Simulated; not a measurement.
**A failed many-body run on CsPb2Cl5 (I4/mcm)**

Aim: the G0W0 gap of CsPb2Cl5 (I4/mcm). The first input has a fault.

Method: G0W0 on LDA, plane waves, PAW.

### Step 1. The structure

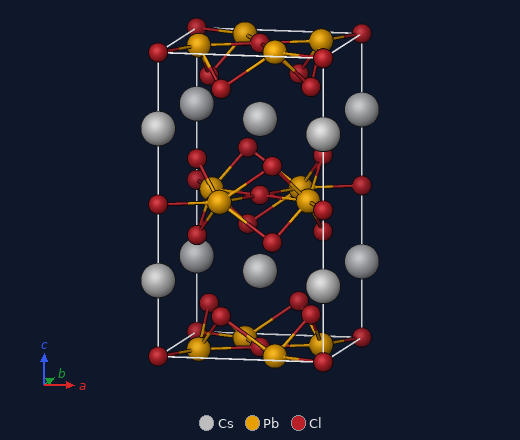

The starting structure, seen slightly off an axis (caesium light grey, lead orange, chlorine red). This picture shows the conventional cell, with its axes. Some periodic images of atoms are drawn too.

The cell and positions come from the Crystallography Open Database and are kept as given unless a step says otherwise. Spin-orbit coupling is left out unless a step names it. The default PAW set here is soft_2. Its files were made with PBE.

### Step 2. First try

The input, input.yaml:

```yaml
crystal:
  lattice:
    - [-4.0535, 4.0535, 7.349]
    - [4.0535, -4.0535, 7.349]
    - [4.0535, 4.0535, -7.349]
  atoms:
    - { symbol: Cs, position: [0.25, 0.25, 0.0] }
    - { symbol: Cs, position: [0.75, 0.75, 0.0] }
    - { symbol: Pb, position: [0.33162, 0.16838, 0.5] }
    - { symbol: Pb, position: [0.16838, 0.66838, 0.83676] }
    - { symbol: Pb, position: [0.66838, 0.83162, 0.5] }
    - { symbol: Pb, position: [0.83162, 0.33162, 0.16324] }
    - { symbol: Cl, position: [0.2805, 0.4707, 0.5] }
    - { symbol: Cl, position: [0.4707, 0.9707, 0.1902] }
    - { symbol: Cl, position: [0.9707, 0.7805, 0.5] }
    - { symbol: Cl, position: [0.7805, 0.2805, 0.8098] }
    - { symbol: Cl, position: [0.2195, 0.7195, 0.1902] }
    - { symbol: Cl, position: [0.0293, 0.2195, 0.5] }
    - { symbol: Cl, position: [0.5293, 0.0293, 0.8098] }
    - { symbol: Cl, position: [0.7195, 0.5293, 0.5] }
    - { symbol: Cl, position: [0.0, 0.0, 0.0] }
    - { symbol: Cl, position: [0.5, 0.5, 0.0] }
kpoints:
  mp_grid: { grid: [2, 2, 2] }
hamiltonian:
  xc: lda
scf:
  occupations: { method: fixed }
gw:
  n_empty_bands: 784
  ecut_chi: 10
  qp_bands: [v4, c4]
  qp_kpoints: band_edges
  screening: { model: contour_deformation }
```

Run with:

```sh
dft run input.yaml --threads 3 --pin off --max-ram 92160MiB --backend cuda --events-out ev --progress --plain --runs-dir out --devices 1 --max-vram 13GiB
```

Numbers of over 12 decimals in the logs are rounded to 6 here.

The log of the run:

```text
GPUs: using 1 of 1 available (devices: 1).
Engine: dft, x86_64-unknown-linux-gnu
Pseudopotentials: kind: paw
Pseudopotential: Cs, paw, valence charge 9, recommended cutoff 420 eV (normal), Cs.paw
Pseudopotential: Pb, paw, valence charge 14, recommended cutoff 420 eV (normal), Pb.paw
Pseudopotential: Cl, paw, valence charge 7, recommended cutoff 420 eV (normal), Cl.paw
Functional definition: SPW92
  exchange = slater_x
  correlation = pw_c
concurrent solve slots: 2 of 3 are kept, ahead of what memory takes: no pass of the eigensolver takes more rounds on 2
device memory: the entry about to start is reckoned to put 4.0 GiB on a device that reports 39.9 GiB free (of which the cap on the GPU budget leaves the run 13.0 GiB)
GPU FFT provider: cuFFT
GPU libraries: cuBLAS 13.8.2, cuFFT 12.4.0, cuSOLVER 12.3.4
Crystal: 16 atoms, lattice volume = 483.002 Å³
Basis set: ecut = 420 eV, 9485 PW (Γ)
Bands: 88, of which v1, the nominal top of the filled ones, is band 72 counted from 1 (71 counted from 0)
Symmetry: 16 space group operations
Space group: I4/mcm (ITA 140), of the structure as read, at distance tolerance 7.8e-5 Å
k-points: 4 of 8
Non-local potential: Cs, projectors of the file, l = 0: 3, l = 1: 2, l = 2: 2, l = 3: 2
Non-local potential: Pb, projectors of the file, l = 0: 2, l = 1: 2, l = 2: 2, l = 3: 2
Non-local potential: Cl, projectors of the file, l = 0: 2, l = 1: 2, l = 2: 2
PAW form: soft (Blöchl's): semilocal exchange-correlation on the pseudo side does not see the compensation charge
PAW frozen core: Cs, regenerated for the run's functional, and the local potential with it (the file was generated under x = pbe(κ = 0.804, μ = 0.219515), c = pbe(β = 0.066725))
PAW frozen core: Pb, regenerated for the run's functional, and the local potential with it (the file was generated under x = pbe(κ = 0.804, μ = 0.219515), c = pbe(β = 0.066725))
PAW frozen core: Cl, regenerated for the run's functional, and the local potential with it (the file was generated under x = pbe(κ = 0.804, μ = 0.219515), c = pbe(β = 0.066725))
PAW one-centre angular grid: Cs, 194 points (default); XC on 64 Gauss nodes
PAW one-centre angular grid: Pb, 590 points (default); XC on 64 Gauss nodes
PAW one-centre angular grid: Cl, 110 points (default); XC on 64 Gauss nodes
Initial density: superposition of atomic densities (neutral atoms: chi_scale 0, normalization atom), corrected by the library's trained network
Initial wavefunctions: pseudopotential atomic-orbital guess
GPU buffer pool allocated for 262144 grid points (all kernels)
GPU transforms: local potential and band sums: pruned to the plane-wave sphere, on 64×64×64
Functional: x = slater, c = lda
SCF iter   1: F=—  HF=-67881.794839 eV  |F-HF|=—  |Δ(HF+E_count)|=         —  Δρ=6.26e-3  dr2=2.32e-1  ethr=1.77e-3  ⟨swp⟩=5.0  Hψ=1298  notcnv=0  defer=53
preconditioner: auto → Resta (q_TF=auto, 2.230 Å⁻¹)  ε∞=3.3  [insulator: Δε(μ)=3.501 eV  Ē_g=13.428 eV  n_scr=88 (ndim 8)  ℏωp=20.3 eV  f_vac=0.077  ε∞_Penn≈3.3]
SCF iter   2: F=—  HF=-67881.728460 eV  |F-HF|=—  |Δ(HF+E_count)|=   6.64e-2  Δρ=2.84e-3  dr2=3.08e-2  ethr=1.61e-4  ⟨swp⟩=2.0  Hψ=702  notcnv=0  defer=56
SCF iter   3: F=—  HF=-67881.719555 eV  |F-HF|=—  |Δ(HF+E_count)|=   8.91e-3  Δρ=7.63e-4  dr2=2.66e-3  ethr=2.14e-5  ⟨swp⟩=2.0  Hψ=525  notcnv=0  defer=56
SCF iter   4: F=—  HF=-67881.719054 eV  |F-HF|=—  |Δ(HF+E_count)|=   5.01e-4  Δρ=1.24e-4  dr2=1.09e-4  ethr=1.84e-6  ⟨swp⟩=2.2  Hψ=451  notcnv=0  defer=53
SCF iter   5: F=—  HF=-67881.719076 eV  |F-HF|=—  |Δ(HF+E_count)|=   2.22e-5  Δρ=3.78e-5  dr2=8.48e-6  ethr=7.59e-8  ⟨swp⟩=2.0  Hψ=587  notcnv=0  defer=42
SCF iter   6: F=—  HF=-67881.719079 eV  |F-HF|=—  |Δ(HF+E_count)|=   2.96e-6  Δρ=1.22e-5  dr2=1.12e-6  ethr=5.89e-9  ⟨swp⟩=2.0  Hψ=573  notcnv=0  defer=39
[...]
device memory: the entry about to start is reckoned to put 6.0 GiB on a device that reports 40.2 GiB free (of which the cap on the GPU budget leaves the run 13.0 GiB)
NSCF: frozen V_eff on 4 k-points
G₀W₀ screening: q 1/4
[... further progress lines ...]
device memory: the entry about to start is reckoned to put 1.5 GiB on a device that reports 54.5 GiB free (of which the cap on the GPU budget leaves the run 13.0 GiB)
NSCF: frozen V_eff on 1 k-points
device memory: the entry about to start is reckoned to put 1.5 GiB on a device that reports 55.1 GiB free (of which the cap on the GPU budget leaves the run 13.0 GiB)
NSCF: frozen V_eff on 1 k-points
device memory: the entry about to start is reckoned to put 1.5 GiB on a device that reports 55.0 GiB free (of which the cap on the GPU budget leaves the run 13.0 GiB)
NSCF: frozen V_eff on 1 k-points
SCF converged after 7 iterations
Free energy (F): -67881.719079 eV
Harris-Foulkes:  -67881.719079 eV  (|F-HF|=1.40e-8)
Internal energy: -67881.719079 eV  (E = F + TS)
E sigma→0 (E₀):  -67881.719079 eV
Fermi energy:    3.171077 eV
--- Per-component energies (eV) ---
  E_band       = -689.094810
  E_kinetic    = 3037.602379
  E_local      = -9219.571518  (includes V_loc(G=0)·N_el)
  E_nonlocal   = 1784.099044
  E_hartree    = 3530.992329
  E_xc         = -2281.400284
  E_vxc        = -2001.120291  (∫ρ·V_xc dr)
  E_paw        = -56455.124574  (= ΣΔE_a)
  E_vpaw       = -1352.097409  (= ΣTr[D̂ρ^β])
  E_aug_tail   = 0.001173  (compensation charges beyond the density's cutoff)
  E_ewald      = -8280.452805
  E_core_change = 2.135175  (= ΣΔE_core)
  E_smearing   = -0.000000  (= −TS)
  E_closure    = 0.000000  (closes the sum)
  Σ components = -67881.719079   (vs F -67881.719079, Δ=0.00e0)
--- Band table (eV) ---
  k-point 0: bands = [... 68 lower, 2.6605, 2.6733, 2.9402, 2.9402, 6.8189, 7.1618, 7.2694, 7.4373, ... 12 higher]
  k-point 1: bands = [... 68 lower, 2.9295, 2.9496, 2.9748, 3.0653, 6.8772, 6.8952, 7.4850, 7.5309, ... 12 higher]
  k-point 2: bands = [... 68 lower, 2.6653, 2.6653, 3.1711, 3.1711, 7.4388, 7.4388, 7.5108, 7.5108, ... 12 higher]
  k-point 3: bands = [... 68 lower, 2.7633, 2.8868, 2.9602, 2.9602, 6.7852, 6.8628, 7.0177, 7.4013, ... 12 higher]
--- G₀W₀: contour deformation, 6 samples at zero and on the imaginary axis and 1 off it, 8 q-points, 784 empty bands' worth ---
  eigenvalues of the whole cell's RPA ε∞ on this k-mesh (on a slab, of 1 + 4πα/V) = 3.6564, 4.8844, 4.8844; static W/v taken at q = 0 is 0.223724
  bands read: the sum over 856 bands ends inside a degenerate multiplet in 1 slot, whose members it reads at an even weight; the widest, k=3: bands 856 to 857 (counted from 1) at 1/2 each
  gw.qp_kpoints: band_edges: 4 of 4 stored k-points solved, in 1 pass; an edge of the gap read off the rows below is read off those points alone
    ik  band        ε_KS         Σx   Σc(E_QP)       V_xc       Z   E_QP_lin       E_QP  E_QP is
     0    69      2.6605   -19.6801     2.6927   -16.5194  0.8091     2.1892     2.1925  root
     0    70      2.6733   -20.8411     3.3505   -16.6857  0.8048     1.8575     1.8684  root
     0    71      2.9402   -20.1035     2.6399   -17.0383  0.8144     2.5124     2.5149  root
     0    72      2.9402   -20.1035     2.6399   -17.0383  0.8144     2.5124     2.5149  root
     0    73      6.8189    -7.9820    -3.0855   -12.5569  0.8356     8.3342     8.3082  root
     0    74      7.1618    -9.7038    -2.9834   -14.1080  0.8331     8.6063     8.5825  root
     0    75      7.2694    -8.1664    -3.1616   -12.6479  0.8318     8.6108     8.5892  root
     0    76      7.4373    -9.3697    -3.0164   -13.7465  0.8325     8.8199     8.7977  root
     1    69      2.9295   -20.2114     2.7193   -17.0033  0.8126     2.4373     2.4407  root
     1    70      2.9496   -20.1497     2.6739   -17.0200  0.8132     2.4909     2.4938  root
     1    71      2.9748   -20.0288     2.5449   -17.1369  0.8165     2.6261     2.6277  root
     1    72      3.0653   -20.2044     2.5478   -17.3116  0.8170     2.7187     2.7203  root
     1    73      6.8772    -8.9412    -3.0147   -13.3641  0.8349     8.3081     8.2855  root
     1    74      6.8952    -8.9455    -3.0073   -13.3561  0.8348     8.3210     8.2985  root
[...]
3    72      2.9602   -20.0713     2.6304   -17.0280  0.8145     2.5449     2.5472  root
     3    73      6.7852    -7.8992    -3.0798   -12.4591  0.8360     8.2907     8.2652  root
     3    74      6.8628    -7.5434    -3.1445   -11.9069  0.8351     8.0989     8.0818  root
     3    75      7.0177    -9.1231    -3.0065   -13.5421  0.8346     8.4532     8.4302  root
     3    76      7.4013    -9.3910    -2.9854   -13.6924  0.8327     8.7377     8.7173  root
```

Elapsed: 29 s, on 1 × NVIDIA H100 80GB HBM3 (shared by 6 runs) with 3 threads of AMD EPYC 7R13 (Zen 3), shared host; peak memory 2.2 GiB.

**What went wrong?**

The run ended normally, though the input holds a fault or crude settings.

The fault: screening cutoff of 10 eV. Nearly all local fields and short-range correlation are left out.

It printed a gap of 5.33 eV, which is an artefact of the settings.

### Step 3. A better input

G0W0 replaces the xc potential by the self-energy, built once from these orbitals. Only a window of levels is corrected, while the sums run over the empty bands that the input names.

input.yaml, as its differences from that of step 2:

```diff
@@ -23,3 +23,3 @@
 kpoints:
-  mp_grid: { grid: [2, 2, 2] }
+  mp_grid: { grid: [4, 4, 4] }
 hamiltonian:
@@ -29,4 +29,4 @@
 gw:
-  n_empty_bands: 784
-  ecut_chi: 10
+  n_empty_bands: 509
+  ecut_chi: 60
   qp_bands: [v4, c4]
```

The log of the run:

```text
GPUs: using 1 of 1 available (devices: 1).
[...]
GPU FFT provider: cuFFT
GPU libraries: cuBLAS 13.8.2, cuFFT 12.4.0, cuSOLVER 12.3.4
Crystal: 16 atoms, lattice volume = 483.002 Å³
Basis set: ecut = 420 eV, 9485 PW (Γ)
Bands: 88, of which v1, the nominal top of the filled ones, is band 72 counted from 1 (71 counted from 0)
[... 1 set-up line as in the run before ...]
[...]
k-points: 13 of 64
[...]
GPU buffer pool allocated for 262144 grid points (all kernels)
[...]
SCF iter   1: F=—  HF=-67881.798885 eV  |F-HF|=—  |Δ(HF+E_count)|=         —  Δρ=6.27e-3  dr2=2.32e-1  ethr=1.77e-3  ⟨swp⟩=5.0  Hψ=4248  notcnv=0  defer=168
[...]
SCF iter   7: F=-67881.723519 eV  HF=-67881.723519 eV  |F-HF|=1.06e-8  |Δ(HF+E_count)|=   2.92e-8  Δρ=2.45e-6  dr2=3.76e-8  ethr=6.94e-11  ⟨swp⟩=14.2  Hψ=6890  notcnv=0
SCF 1 converged in 7 iterations: F = -67881.723519 eV  dr2 = 3.76e-8
[...]
0    69      2.6607   -19.6531     2.5756   -16.5194  0.7626     2.0971     2.1025  root
     0    70      2.6728   -20.8204     3.4063   -16.6858  0.7530     1.9345     1.9445  root
     0    71      2.9403   -20.0517     2.4868   -17.0381  0.7684     2.4093     2.4136  root
     0    72      2.9403   -20.0517     2.4868   -17.0381  0.7684     2.4093     2.4136  root
     0    73      6.8191    -8.0599    -3.3032   -12.5573  0.8140     8.0306     8.0133  root
     0    74      7.1619    -9.7513    -3.1735   -14.1082  0.8051     8.3625     8.3453  root
     0    75      7.2694    -8.2024    -3.3282   -12.6478  0.8108     8.4027     8.3866  root
     0    76      7.4374    -9.4114    -3.1867   -13.7465  0.8068     8.6017     8.5857  root
[...]
12    73      6.7854    -7.9785    -3.2931   -12.4595  0.8148     7.9902     7.9732  root
    12    74      6.8629    -7.6008    -3.2614   -11.9068  0.8184     7.9202     7.9074  root
    12    75      7.0178    -9.1784    -3.1956   -13.5423  0.8091     8.2023     8.1861  root
    12    76      7.4014    -9.4347    -3.1290   -13.6924  0.8075     8.5453     8.5301  root
[key lines of the parts left out:]
SCF converged after 7 iterations
Free energy (F): -67881.723519 eV
Fermi energy:    3.198554 eV
```

Elapsed: 2.4 min, on 1 × NVIDIA H100 80GB HBM3 (shared by 6 runs) with 3 threads; peak memory 3.2 GiB.

Numbers from this step:

* bands summed: 581
* RPA ε∞ on this mesh (eigenvalues): 3.182, 4.235, 4.235
* plane waves in the screening matrix: 509
* q-points in the mesh: 64
* G0W0 gap on the mesh: 5.191 eV
* k of the valence top: 0.25, -0.25, -0.5
* k of the conduction bottom: -0.5, -0.5, -0.5
* starting gap on the mesh: 3.587 eV
* Z at the valence top: 0.7689
* Z at the conduction bottom: 0.8184
* least direct G0W0 gap on the computed points: 5.414 eV

The gap on the mesh goes from 3.59 eV to 5.19 eV, a correction of +1.60 eV, though a band edge has moved to another state.

### Step 4. Results

```
first try  : converged after 29 s
better run : G0W0 gap on the mesh 5.19 eV (4×4×4 mesh, 509 empty bands, screening to 60 eV)
```

**Reading.** The second run differs in: mesh, empty bands and screening cutoff (eV). Bands and cutoff are finite, so the gap is not at the basis limit. The miss can reach some tenths of an eV and take either sign; the mesh is an error of its own. Where an edge is built on 6p states of lead, bismuth or thallium, scalar-relativistic gaps usually stand too wide, by a few tenths to over one eV. The many-body steps are scalar-relativistic: spin-orbit coupling is not in them.

[Paths, hosts, dates, memory and timing lines, banners, echoed tables and standing remarks are left out of the program output.]

[Logs are printed without paths, hosts, clocks, repeated set-up lines and the standing remarks that a program may print on its own settings, such as how far it seeks lower states.]

[Runs of the session that timed out or met a known fault of the program may be left out.]

[Cells called generated may have been cut or substituted from an entry of the Crystallography Open Database or the Materials Project.]

[Hosts, paths, dates, database ids (printed as entryN), source tags and the programs' standing remarks are cut or masked in the printed files.]
